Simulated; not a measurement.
# Rb on the K site in KS: how the atoms around it move

Rb on the K site in KS, a crystal with space group P6̄2m: neutral, in a supercell of 24 atoms. The atoms were relaxed with PBEsol.

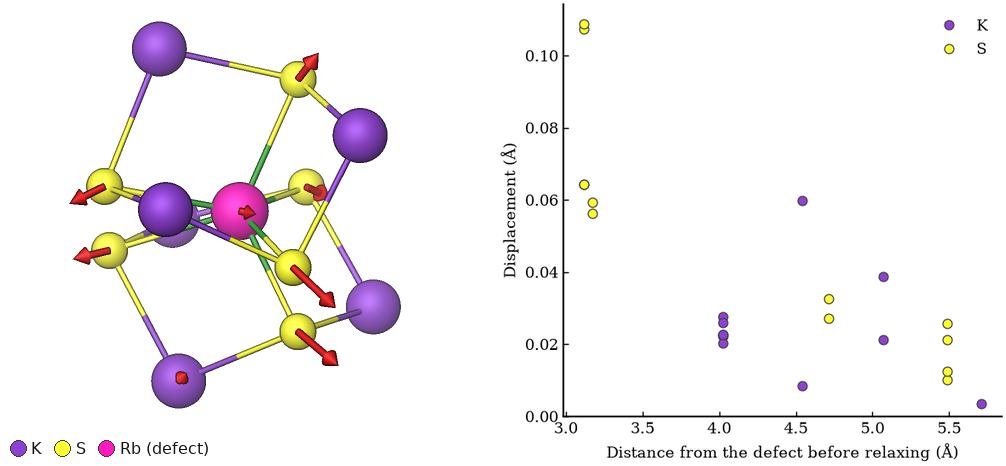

Left: the surroundings of the defect before relaxing, with arrows 14 times as long as the displacements. Right: how far each other atom moves.

The nearest neighbours of the Rb atom are six S. Their distance from it grows from 3.14 to 3.20 Å on average. The largest displacement of another atom is 0.11 Å; beyond 4.2 Å, half the shortest distance between a defect and its periodic image, no atom moves by more than 0.06 Å.

Run time: 6.3 s on 4 threads of Arm Neoverse V1, shared host (relaxation of atoms, PBEsol, K11RbS12, 24 atoms, k-mesh 1×1×1, cutoff 420 eV).
